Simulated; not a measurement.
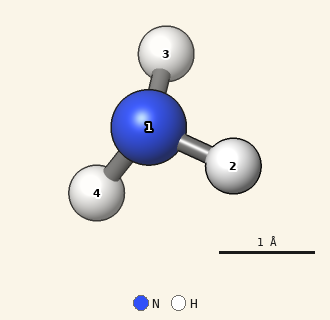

The input geometry (ball-and-stick view, seen at a tilt; atoms are numbered from 1 in the order of the input).

**Geometry relaxation, with input and output: NH₃**

System: NH₃.
Method: RKS PBE0-D4/def2-TZVP.

Figures and captions count atoms from 1; the log counts them from 0 in places.

### The program's output
```
Functional definition: PBE0
  name "PBE0"
  cite "Adamo & Barone, J. Chem. Phys. 110, 6158 (1999) doi:10.1063/1.478522"
  cite "Perdew, Burke & Ernzerhof, Phys. Rev. Lett. 77, 3865 (1996) doi:10.1103/PhysRevLett.77.3865"
  parent pbe
  parameter a = 0.25
  parameter kappa = 0.804
  parameter beta = 0.06672455060314922
  exchange = (1 - a)*pbe_x(kappa = kappa, mu = beta*pi^2/3) + a*exact_x
  correlation = pbe_c(beta = beta)
287 factors; their error is unknown
mean field evaluation 1: about -1532.4468 eV, gradient 5.4e1 eV
mean field evaluation 2: about -1527.9801 eV, gradient 6.8e1 eV
mean field evaluation 4: about -1537.7968 eV, gradient 1.3e-1 eV
mean field evaluation 8: about -1537.7951 eV, gradient 2.2e-1 eV
mean field -1537.79519054 eV, -56.5129308972 hartree, gradient 4.5e-6 eV, S^2 0.000000; 0 other end points of the search recorded, 0 dependent functions left out
the calculation of the forces begins
reference -1537.79520694 eV, -56.5129315000 hartree; 5, 5 occupied and 44, 44 virtual orbitals, 287 factors
relax step   1: F+E_penalty+E_count = -1537.80429260 eV  Δ(F+E_penalty+E_count) = +0.000e0 eV  max|allowed force component| = 1.554e-1 eV/Å  Δτ_max = 0.0000 Å  (22 SCF iters, accepted)
these checks for a lower state are left out or cut short: starts, cluster_reference, orbital_swaps, neighbouring_geometries, increment
287 factors; their error is unknown
mean field evaluation 16: about -1537.7991 eV, gradient 6.7e-1 eV
mean field -1537.79838267 eV, -56.5130482059 hartree, gradient 8.7e-6 eV, S^2 0.000000; 0 other end points of the search recorded, 0 dependent functions left out
the calculation of the forces begins
reference -1537.79839901 eV, -56.5130488063 hartree; 5, 5 occupied and 44, 44 virtual orbitals, 287 factors
relax step   2: F+E_penalty+E_count = -1537.80748088 eV  Δ(F+E_penalty+E_count) = -3.188e-3 eV  max|allowed force component| = 8.772e-2 eV/Å  Δτ_max = 0.0081 Å  (26 SCF iters, accepted)
these checks for a lower state are left out or cut short: starts, cluster_reference, orbital_swaps, neighbouring_geometries, increment
287 factors; their error is unknown
mean field -1537.79927846 eV, -56.5130811255 hartree, gradient 8.6e-6 eV, S^2 0.000000; 0 other end points of the search recorded, 0 dependent functions left out
the calculation of the forces begins
reference -1537.79929474 eV, -56.5130817239 hartree; 5, 5 occupied and 44, 44 virtual orbitals, 287 factors
relax step   3: F+E_penalty+E_count = -1537.80838846 eV  Δ(F+E_penalty+E_count) = -9.076e-4 eV  max|allowed force component| = 2.763e-2 eV/Å  Δτ_max = 0.0078 Å  (25 SCF iters, accepted)
these checks for a lower state are left out or cut short: starts, cluster_reference, orbital_swaps, neighbouring_geometries, increment
287 factors; their error is unknown
mean field evaluation 32: about -1537.7992 eV, gradient 2.2e-1 eV
mean field -1537.79930873 eV, -56.5130822380 hartree, gradient 8.6e-6 eV, S^2 0.000000; 0 other end points of the search recorded, 0 dependent functions left out
the calculation of the forces begins
reference -1537.79932500 eV, -56.5130828361 hartree; 5, 5 occupied and 44, 44 virtual orbitals, 287 factors
relax step   4: F+E_penalty+E_count = -1537.80842556 eV  Δ(F+E_penalty+E_count) = -3.710e-5 eV  max|allowed force component| = 6.353e-3 eV/Å  Δτ_max = 0.0019 Å  (26 SCF iters, accepted)
these checks for a lower state are left out or cut short: starts, cluster_reference, orbital_swaps, neighbouring_geometries, increment
287 factors; their error is unknown
mean field -1537.79931153 eV, -56.5130823409 hartree, gradient 8.6e-6 eV, S^2 0.000000; 0 other end points of the search recorded, 0 dependent functions left out
the calculation of the forces begins
reference -1537.79932780 eV, -56.5130829390 hartree; 5, 5 occupied and 44, 44 virtual orbitals, 287 factors
relax step   5: F+E_penalty+E_count = -1537.80842729 eV  Δ(F+E_penalty+E_count) = -1.728e-6 eV  max|allowed force component| = 8.345e-5 eV/Å  Δτ_max = 0.0001 Å  (26 SCF iters, accepted)
```

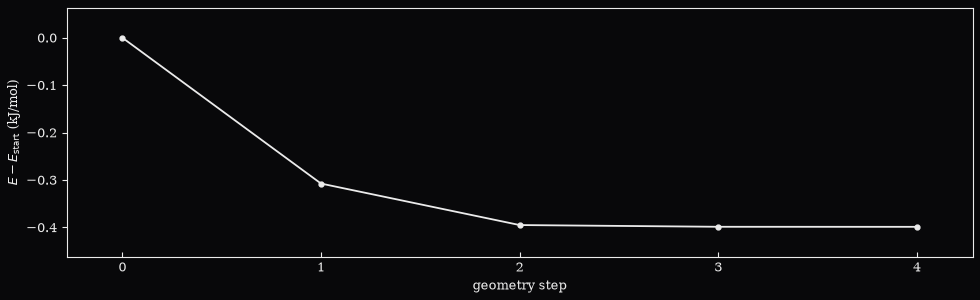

Progress of the relaxation, step by step (the first geometry is step 0 here and step 1 in the log).

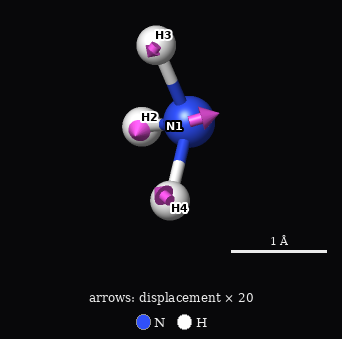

The starting structure with the displacements as pink arrows, magnified 20 times (ball-and-stick view, seen at an oblique angle). The two geometries are laid on each other by the best rigid fit. The atom that moves furthest after the best rigid fit is N1 (0.017 Å). Largest moves by element: N 0.017 Å, H 0.014 Å. Among the angles that change: H2–N1–H4 109.3° → 107.1°. Over 4 geometry steps the energy falls by 0.40 kJ/mol. Largest force component: 0.16 eV/Å at the start, under 0.0001 eV/Å at the end. (Atoms are counted from 1 in the order of the input.)

```
287 factors; their error is unknown
mean field -1537.79931153 eV, -56.5130823409 hartree, gradient 8.6e-6 eV, S^2 0.000000; 1 other end points of the search recorded, 0 dependent functions left out
the calculation of the forces begins
reference -1537.79932780 eV, -56.5130829390 hartree; 5, 5 occupied and 44, 44 virtual orbitals, 287 factors
Total energy: -1537.80844357 eV, -56.5134179370 hartree
Atom 0 at     0.886710     0.155554     0.706436 Å, force    -0.000054     0.000073     0.000014 eV/Å
Atom 1 at     1.288320     1.053093     0.464701 Å, force    -0.000018    -0.000083     0.000040 eV/Å
Atom 2 at     1.651468    -0.505228     0.768175 Å, force     0.000013     0.000016     0.000020 eV/Å
Atom 3 at     0.496020     0.245585     1.636252 Å, force     0.000059    -0.000005    -0.000073 eV/Å
Dipole moment:     0.242642     0.102223     0.234553 e Å
```

### Trajectory as extended XYZ (Å, eV, eV/Å), 5 frames, from step=1 to step=5
```
4
Properties=species:S:1:pos:R:3:forces:R:3 step=1 energy=-1537.80429
N     0.8959    0.1634    0.7181    0.0189  -0.1332  -0.0785
H     1.2896    1.0590    0.4519   -0.0468  -0.0968   0.1554
H     1.6521   -0.5122    0.7638   -0.1029   0.1458   0.0307
H     0.4849    0.2389    1.6418    0.1308   0.0843  -0.1075
4
Properties=species:S:1:pos:R:3:forces:R:3 step=2 energy=-1537.80748
N     0.8921    0.1597    0.7129   -0.0403  -0.0877  -0.0875
H     1.2884    1.0549    0.4588    0.0055   0.0155   0.0567
H     1.6510   -0.5079    0.7660   -0.0002   0.0265   0.0181
H     0.4911    0.2423    1.6378    0.0351   0.0457   0.0128
4
Properties=species:S:1:pos:R:3:forces:R:3 step=3 energy=-1537.80839
N     0.8879    0.1560    0.7076   -0.0276  -0.0101  -0.0256
H     1.2880    1.0531    0.4642    0.0115   0.0179  -0.0004
H     1.6512   -0.5056    0.7678    0.0190  -0.0110   0.0053
H     0.4955    0.2454    1.6360   -0.0029   0.0032   0.0208
4
Properties=species:S:1:pos:R:3:forces:R:3 step=4 energy=-1537.80843
N     0.8866    0.1555    0.7063    0.0051   0.0024   0.0051
H     1.2884    1.0532    0.4647   -0.0027  -0.0062   0.0016
H     1.6516   -0.5053    0.7682   -0.0052   0.0046  -0.0003
H     0.4960    0.2456    1.6364    0.0028  -0.0007  -0.0064
4
Properties=species:S:1:pos:R:3:forces:R:3 step=5 energy=-1537.80843
N     0.8867    0.1556    0.7064   -0.0001   0.0001   0.0000
H     1.2883    1.0531    0.4647    0.0000  -0.0001   0.0000
H     1.6515   -0.5052    0.7682    0.0000   0.0000   0.0000
H     0.4960    0.2456    1.6363    0.0001   0.0000  -0.0001
```

This output came from the following input.

### The input
```yaml
crystal:
  periodic: [false, false, false]
  atoms:
    - {symbol: N, position_ang: [0.895947, 0.163359, 0.718053]}
    - {symbol: H, position_ang: [1.289558, 1.058986, 0.451911]}
    - {symbol: H, position_ang: [1.652128, -0.512194, 0.763831]}
    - {symbol: H, position_ang: [0.484885, 0.238853, 1.641769]}
basis:
  gaussian: {orbitals: def2-TZVP}
hamiltonian: {xc: pbe0, dispersion: d4}
relax: {f_tol: 0.005, max_steps: 200}
```

Command:
```bash
dft run in.yaml --threads 8 --pin off --events-out ev --progress --plain --max-ram 19148MiB
```

### Results in brief

| quantity | value |
| --- | --- |
| outcome | converged |
| total energy | −1537.8084 eV |
| mean-field energy | −1537.7993 eV |
| dispersion energy | −0.0091 eV |
| SCF solution under orbital rotations | stable |
| largest force (length of the vector) at the end | under 0.001 eV/Å |
| dipole moment | 1.69 D |
| hardware | 8 threads of AMD EPYC, 31 GiB of memory available, shared host |
| peak memory | 0.56 GiB |

The PBE0-D4/def2-TZVP relaxation behind this (4 atoms in its input) needed 0.45 s (wall time) on 8 threads of AMD EPYC 9R45. The machine was shared, and the program was a development build.
